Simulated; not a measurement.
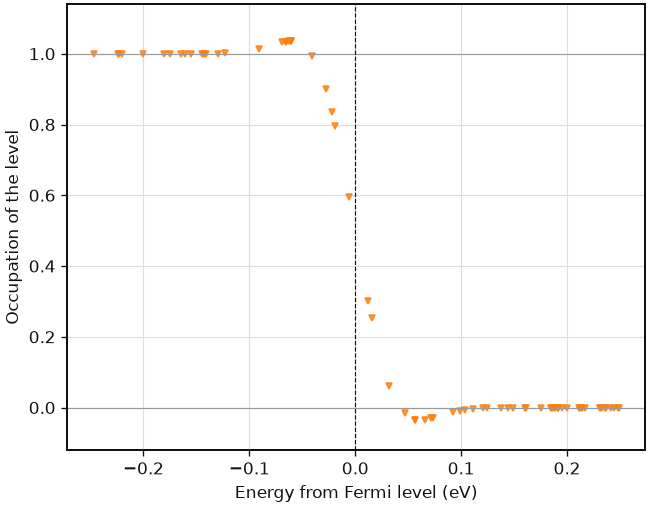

Occupations of the one-electron levels of the k mesh against their energy, from a run on FeGe, space group P6/mmm (No. 191), 6 atoms in the cell, with the program.

Name the smearing function and its width.

Methfessel-Paxton smearing with a width of 0.05 eV. The occupations overshoot on both sides, up to 1.035 below the Fermi level and down to −0.034 above it; for the first-order scheme these extremes (±0.035) lie 1.22 widths, here 0.06 eV, from the Fermi level.

The run behind this (6 atoms in its input) needed 2.6 min on one thread of Arm Neoverse V1. The host was shared, and the program was a development build.
